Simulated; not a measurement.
# Electron bands of MoSe₂

Two layers of MoSe₂, with a = 3.206 Å in the plane. The bands below were calculated with the LDA functional and spin–orbit coupling (a plane-wave cutoff of 420 eV and 12 × 12 × 1 k-points). Dots are the computed points. Zero is the top of the valence band.

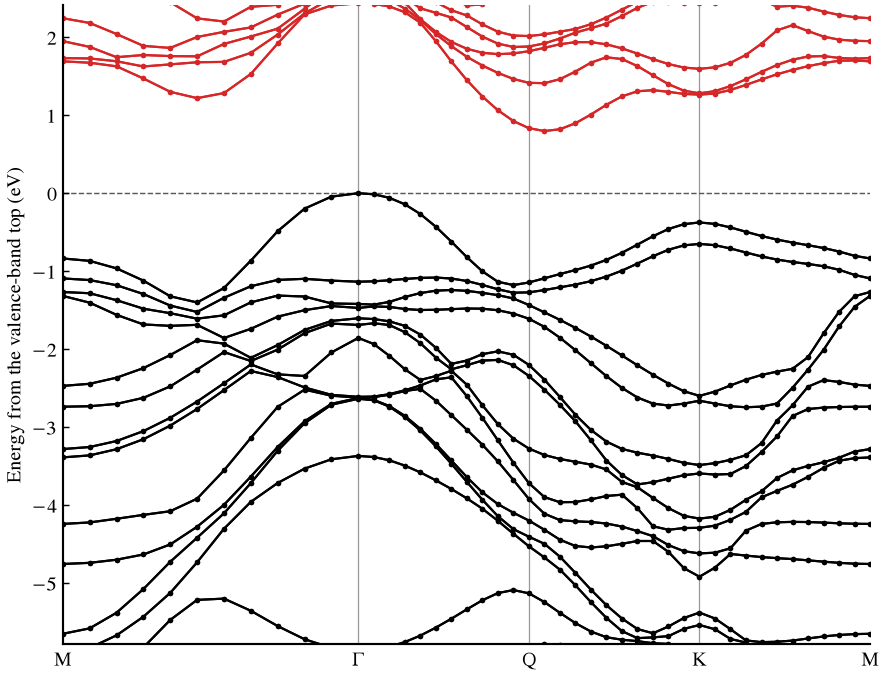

## Read from the plot

1. Where on the path is the highest filled state?
2. Where does the lowest empty state lie?
3. Is the gap on this path direct, and how large is it?

## Answers

1. At Γ.
2. Between Q and K (about 9 % of the way from Q).
3. Indirect, 0.80 eV; the smallest vertical gap is 1.64 eV.

LDA as a rule gives too small a gap, so the measured one is probably larger.

The run (SCF and bands, LDA+D3(BJ), spin-orbit, MoSe2, 6 atoms, k-mesh 12×12×1, cutoff 420 eV) took 2.1 min on 4 threads of Intel Xeon at 2.70GHz, shared host.
